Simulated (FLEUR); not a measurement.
# Li2CuO2: which magnetic order is lowest, part 3 of 3

Aim: find out whether Li2CuO2 carries moments, and which collinear order costs least.

FLEUR MaX-R8.1; LDA (VWN) with U = 6 eV on Cu d; all-electron FLAPW, Dirac cores, scalar-relativistic bands.

So far. Step 2 (Start 1: ferro +): After 22 cycles the largest moment stands at 0.668 μB. Step 3 (Run 2 (antiferro q=(1/2,1/2,1/2) +-)): It lies 3.12 meV a seeded atom under the first start, and its largest moment is 0.664 μB against 0.668 μB.

## 5. Spin–orbit coupling, moments along [001]

Level of this step: LDA (VWN) with U = 6 eV on Cu d; all-electron FLAPW, Dirac cores, scalar-relativistic bands with spin-orbit coupling (FLEUR).

Spin–orbit coupling ties the spins to the lattice and lets orbital moments form.

A new self-consistent run of the start antiferro q=(1/2,1/2,1/2) +-, with the moments along z.

File inp.xml:

```
<?xml version="1.0" encoding="UTF-8" standalone="no"?>
<fleurInput fleurInputVersion="0.39">
   <comment>
      Li2CuO2
   </comment>
   <calculationSetup>
      <cutoffs Kmax="4.4" Gmax="13.2" GmaxXC="13.2" numbands="250"/>
      <scfLoop itmax="130" minDistance="0.0001" maxIterBroyd="15" imix="Anderson" alpha="0.05" precondParam="0.0" spinf="2.0" sdNocoIR="T"/>
      <coreElectrons ctail="T" frcor="F" kcrel="0" coretail_lmax="0"/>
      <xcFunctional name="vwn" relativisticCorrections="F"/>
      <magnetism jspins="2"/>
      <soc l_soc="T" theta="0.0" phi="0.0" spav="F"/>
      <expertModes spex="0" secvar="F"/>
      <geometryOptimization l_f="F" forcealpha="1.0" forcemix="BFGS" epsdisp="0.00001" epsforce="0.00001"/>
      <ldaU l_linMix="F" mixParam="0.05" spinf="1.0"/>
   </calculationSetup>
   <cell>
      <bzIntegration valenceElectrons="50.0" mode="hist" fermiSmearingEnergy="0.00293995">
         <kPointListSelection listName="default-1"/>
         <xi:include xmlns:xi="http://www.w3.org/2001/XInclude" href="kpts.xml"> </xi:include>
      </bzIntegration>
      <xi:include xmlns:xi="http://www.w3.org/2001/XInclude" href="sym.xml"> </xi:include>
      <bulkLattice scale="1.0">
         <bravaisMatrix>
            <row-1>   -5.4050324561034113     6.9059474305669610    17.7207177608240372</row-1>
            <row-2>    0.0000000000000000     0.0000000000000000    17.7207177608240372</row-2>
            <row-3>    0.0000000000000000     6.9059474305669610     0.0000000000000000</row-3>
         </bravaisMatrix>
      </bulkLattice>
   </cell>
   <atomSpecies>
      <species name="Lithium (Li)" element="Li" atomicNumber="3">
         <mtSphere radius="1.79" gridPoints="593" logIncrement="0.016"/>
         <atomicCutoffs lmax="6" lnonsphr="4"/>
         <electronConfig flipSpins="F">
            <coreConfig>(1s1/2)</coreConfig>
            <valenceConfig>(2s1/2)</valenceConfig>
            <stateOccupation state="(2s1/2)" spinUp="0.500000" spinDown="0.500000"/>
         </electronConfig>
         <energyParameters s="2" p="2" d="3" f="4"/>
      </species>
      <species name="Copper (Cu1.000" element="Cu" atomicNumber="29">
         <mtSphere radius="1.81" gridPoints="599" logIncrement="0.02"/>
         <atomicCutoffs lmax="8" lnonsphr="6"/>
         <electronConfig flipSpins="F">
            <coreConfig>(1s1/2) (2s1/2) (2p1/2) (2p3/2) (3s1/2) (3p1/2) (3p3/2)</coreConfig>
            <valenceConfig>(4s1/2) (3d3/2) (3d5/2)</valenceConfig>
            <stateOccupation state="(4s1/2)" spinUp="1.0" spinDown="0.0"/>
         </electronConfig>
         <energyParameters s="4" p="4" d="3" f="4"/>
         <ldaU l="2" U="6.0" J="0.0" l_amf="F"/>
      </species>
      <species name="Copper (Cu-1.000" element="Cu" atomicNumber="29">
         <mtSphere radius="1.81" gridPoints="599" logIncrement="0.02"/>
         <atomicCutoffs lmax="8" lnonsphr="6"/>
         <electronConfig flipSpins="F">
            <coreConfig>(1s1/2) (2s1/2) (2p1/2) (2p3/2) (3s1/2) (3p1/2) (3p3/2)</coreConfig>
            <valenceConfig>(4s1/2) (3d3/2) (3d5/2)</valenceConfig>
            <stateOccupation state="(4s1/2)" spinUp="0.0" spinDown="1.0"/>
         </electronConfig>
         <energyParameters s="4" p="4" d="3" f="4"/>
         <ldaU l="2" U="6.0" J="0.0" l_amf="F"/>
      </species>
      <species name="Oxygen (O)" element="O" atomicNumber="8">
         <mtSphere radius="1.79" gridPoints="593" logIncrement="0.018"/>
         <atomicCutoffs lmax="6" lnonsphr="4"/>
         <electronConfig flipSpins="F">
            <coreConfig>(1s1/2)</coreConfig>
            <valenceConfig>(2s1/2) (2p1/2) (2p3/2)</valenceConfig>
            <stateOccupation state="(2p1/2)" spinUp="0.666667" spinDown="0.666667"/>
            <stateOccupation state="(2p3/2)" spinUp="1.333333" spinDown="1.333333"/>
         </electronConfig>
         <energyParameters s="2" p="2" d="3" f="4"/>
      </species>
   </atomSpecies>
   <atomGroups>
      <atomGroup species="Lithium (Li)">
         <relPos label="                   1">.0000000000 .2869000000 1.000/2.000</relPos>
         <relPos label="                   4">.0000000000 -.2869000000 1.000/2.000</relPos>
         <force calculate="T" relaxXYZ="TTT"/>
      </atomGroup>
      <atomGroup species="Lithium (Li)">
         <relPos label="                   2">1.000/2.000 .2869000000 1.000/2.000</relPos>
         <relPos label="                   3">1.000/2.000 -.2869000000 1.000/2.000</relPos>
         <force calculate="T" relaxXYZ="TTT"/>
      </atomGroup>
      <atomGroup species="Copper (Cu1.000">
         <relPos label="                   5">.0000000000 .0000000000 1.000/2.000</relPos>
         <force calculate="T" relaxXYZ="TTT"/>
      </atomGroup>
      <atomGroup species="Copper (Cu-1.000">
         <relPos label="                   6">1.000/2.000 .0000000000 1.000/2.000</relPos>
         <force calculate="T" relaxXYZ="TTT"/>
      </atomGroup>
      <atomGroup species="Oxygen (O)">
         <relPos label="                   7">.0000000000 .3577000000 .0000000000</relPos>
         <relPos label="                   9">.0000000000 -.3577000000 .0000000000</relPos>
         <force calculate="T" relaxXYZ="TTT"/>
      </atomGroup>
      <atomGroup species="Oxygen (O)">
         <relPos label="                   8">1.000/2.000 .3577000000 .0000000000</relPos>
         <relPos label="                  10">1.000/2.000 -.3577000000 .0000000000</relPos>
         <force calculate="T" relaxXYZ="TTT"/>
      </atomGroup>
   </atomGroups>
   <output dos="F" band="F" slice="F">
      <bandDOS minEnergy="-.5*Htr" maxEnergy="0.5*Htr" sigma="0.015" storeEVData="T"/>
      <plotting iplot="0" polar="F">
         <plot TwoD="T" vec1="  1.0  0.0  0.0" vec2="  0.0  1.0  0.0" vec3="  0.0  0.0  1.0" zero="  0.0  0.0  0.0" file="plot"/>
      </plotting>
      <moessbauerParams electricFieldGradient="F" isomerShift="F" coreHyperfine="F" valenceHyperfine="F"/>
   </output>
</fleurInput>
```

File crystal.txt:

```
Li2CuO2
&input film=F cartesian=F /
-2.86022000000  3.65447000000  9.37740000000
0.00000000000  0.00000000000  9.37740000000
0.00000000000  3.65447000000  0.00000000000
1.8897261246
1.0 1.0 1.0

10
3 0.00000000000  0.28690000000  0.50000000000
3 0.50000000000  0.28690000000  0.50000000000
3 0.50000000000  0.71310000000  0.50000000000
3 0.00000000000  0.71310000000  0.50000000000
29 0.00000000000  0.00000000000  0.50000000000 : 1.000
29 0.50000000000  0.00000000000  0.50000000000 : -1.000
8 0.00000000000  0.35770000000  0.00000000000
8 0.50000000000  0.35770000000  0.00000000000
8 0.00000000000  0.64230000000  0.00000000000
8 0.50000000000  0.64230000000  0.00000000000

&soc 0.0000000 0.0000000 /
&kpt div1=5 div2=10 div3=10 gamma=T /
```

On the command line:

```bash
$ OMP_NUM_THREADS=1 inpgen -f crystal.txt > inpgen.log  # inp.xml is then edited as shown
$ OMP_NUM_THREADS=1 mpirun -n 8 fleur_MPI > fleur.log
```

What it wrote:

```text
[banner, memory and clock lines left out]
Welcome to FLEUR        (www.flapw.de)
      MaX-Release 8.1          (www.max-centre.eu)

 ========== k-point set info ==========
 Selected k-point list: default-1
 k-point list type: mesh
 0 x 0 x 0
 Number of k points: 256

 [... set-up left out ...]
 no density matrix found ... skipping LDA+U
 Complex matrix made real
 Complex matrix made real
Nuclear radius smaller than smallest radial mesh point for atom type 1 -- skipping its core isomer shift
Nuclear radius smaller than smallest radial mesh point for atom type 2 -- skipping its core isomer shift
 Reset of history
 Iteration:     1   Distance:      46.39203056 me/bohr^3
Nuclear radius smaller than smallest radial mesh point for atom type 1 -- skipping its core isomer shift
Nuclear radius smaller than smallest radial mesh point for atom type 2 -- skipping its core isomer shift
 Iteration:     2   Distance:      29.49093689 me/bohr^3
Nuclear radius smaller than smallest radial mesh point for atom type 1 -- skipping its core isomer shift
Nuclear radius smaller than smallest radial mesh point for atom type 2 -- skipping its core isomer shift
 Iteration:     3   Distance:      25.25140176 me/bohr^3
Nuclear radius smaller than smallest radial mesh point for atom type 1 -- skipping its core isomer shift
Nuclear radius smaller than smallest radial mesh point for atom type 2 -- skipping its core isomer shift
 Iteration:     4   Distance:      19.24875650 me/bohr^3
[... lines left out ...]
 Iteration:     5   Distance:      17.97293616 me/bohr^3
[... lines left out ...]
 Iteration:     6   Distance:       7.87377252 me/bohr^3
[... lines left out ...]
 Iteration:     7   Distance:       7.92691162 me/bohr^3
[... lines left out ...]
 Iteration:     8   Distance:       1.37558650 me/bohr^3
[... lines left out ...]
 Iteration:    15   Distance:       0.02051922 me/bohr^3
[... lines left out ...]
 Iteration:    16   Distance:       0.01345892 me/bohr^3
[... lines left out ...]
 Iteration:    17   Distance:       0.01227850 me/bohr^3
Nuclear radius smaller than smallest radial mesh point for atom type 1 -- skipping its core isomer shift
Nuclear radius smaller than smallest radial mesh point for atom type 2 -- skipping its core isomer shift
 Iteration:    18   Distance:       0.01162567 me/bohr^3
Nuclear radius smaller than smallest radial mesh point for atom type 1 -- skipping its core isomer shift
Nuclear radius smaller than smallest radial mesh point for atom type 2 -- skipping its core isomer shift
 Iteration:    19   Distance:       0.01177772 me/bohr^3
Nuclear radius smaller than smallest radial mesh point for atom type 1 -- skipping its core isomer shift
Nuclear radius smaller than smallest radial mesh point for atom type 2 -- skipping its core isomer shift
 Iteration:    20   Distance:       0.00974886 me/bohr^3

--- out.xml (last complete iteration) ---
<iteration numberForCurrentRun="   20" overallNumber="   20">
         [... left out ...]
         <bandgap value="1.8437580307" units="eV"/>
         <sumValenceSingleParticleEnergies value="-4.2995606474" units="Htr"/>
         <FermiEnergy value="0.1184135364" units="Htr"/>
         [... left out ...]
         <magneticMomentsInMTSpheres units="muBohr">
            <globalMagMoment atomType="1" vec="0.00000   0.00000   0.00630"/>
            <globalMagMoment atomType="2" vec="0.00000   0.00000  -0.00630"/>
            <globalMagMoment atomType="3" vec="0.00000   0.00000   0.66421"/>
            <globalMagMoment atomType="4" vec="0.00000   0.00000  -0.66421"/>
            <globalMagMoment atomType="5" vec="0.00000   0.00000  -0.15086"/>
            <globalMagMoment atomType="6" vec="0.00000   0.00000   0.15086"/>
         </magneticMomentsInMTSpheres>
         <orbitalMomentsInMTSpheres units="muBohr">
            <globalMagMoment atomType="1" vec="0.00000   0.00000   0.00000"/>
            <globalMagMoment atomType="2" vec="0.00000   0.00000   0.00000"/>
            <globalMagMoment atomType="3" vec="0.00000   0.00000   0.04074"/>
            <globalMagMoment atomType="4" vec="0.00000   0.00000  -0.04074"/>
            <globalMagMoment atomType="5" vec="0.00000   0.00000   0.00237"/>
            <globalMagMoment atomType="6" vec="0.00000   0.00000  -0.00237"/>
         </orbitalMomentsInMTSpheres>
         [... left out ...]
         <totalEnergy value="    -3633.8798666001" units="Htr">
            <sumOfEigenvalues value="    -2060.3633823435">
               <coreElectrons value="-2056.0638216961"/>
               <valenceElectrons value="-4.2995606474"/>
            </sumOfEigenvalues>
         [... left out ...]
            <freeEnergy value="-3633.8798666001"/>
            <extrapolationTo0K value="-3633.8798666001"/>
         </totalEnergy>
         [... left out ...]
         <ldaUDensityMatrixConvergence>
            <distance spin="1" distance="0.000233"/>
            <distance spin="2" distance="0.000233"/>
         </ldaUDensityMatrixConvergence>
         <densityConvergence units="me/bohr^3">
            <chargeDensity spin="1" distance="0.0049389680"/>
            <chargeDensity spin="2" distance="0.0049389678"/>
            <overallChargeDensity distance="0.0097488568"/>
            <spinDensity distance="0.0015916681"/>
         </densityConvergence>
      </iteration>
```

Wall time 42 min (8 MPI ranks of AMD EPYC 7B13 (Zen 3), shared host); peak memory 5.2 GiB.

The run was cut off at its time limit.

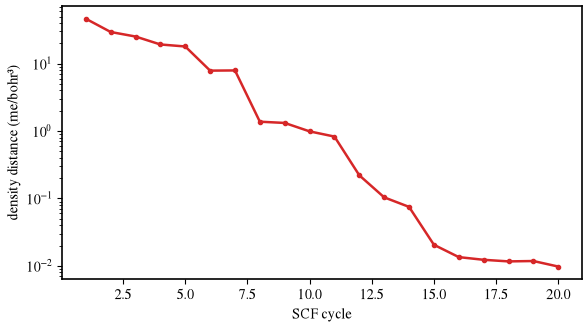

Distance of input and output densities by cycle.

After 20 cycles the density distance stands at 0.0097 me/bohr³, above the threshold of 0.0001.

## 6. What came out

```
lowest state found       : antiferromagnetic (typed antiferro q=(1/2,1/2,1/2) +-)
largest site spin moment : 0.664 μB
next finished state      : ferromagnetic, 3.12 meV a seeded atom higher
```

The lowest state found is antiferromagnetic, reached from the start antiferro q=(1/2,1/2,1/2) +-, with moments up to 0.664 μB. The next finished state costs 3.1 meV a seeded atom. The self-consistent run with spin–orbit coupling gave no result. This is the lowest of 2 finished starts, no proof of the ground state. Computed site moments are spin alone, inside the muffin-tin sphere; measured ones also hold the orbital part and what lies outside the sphere, and fluctuations can lower them. Core electrons leak out of the spheres (0.12 e), which costs some accuracy.

Computed beside measured:

| quantity | measured | LDA (VWN) with U = 6 eV on Cu d |
| --- | --- | --- |
| moment (Cu) (μB) | 0.96 | 0.66 (-30.8 %) |

Measured values from arxiv:cond-mat/0308209 (2003).

**Verdict.** The moment is off by -30.8 %. No cell relaxation is part of this session.

[Logs and program files are shortened in this print: banners, set-up blocks, solver, clock and traceback lines can be left out without a mark of their own.]

[Logs are printed without paths, hosts, clocks, repeated set-up lines and the standing remarks that a program may print on its own settings, such as how far it seeks lower states.]

[Hosts, paths, dates, database ids (printed as entryN), source tags and the programs' standing remarks are cut or masked in the printed files.]

[Where a cell is said to come from a database of computed structures, the database is the Materials Project.]
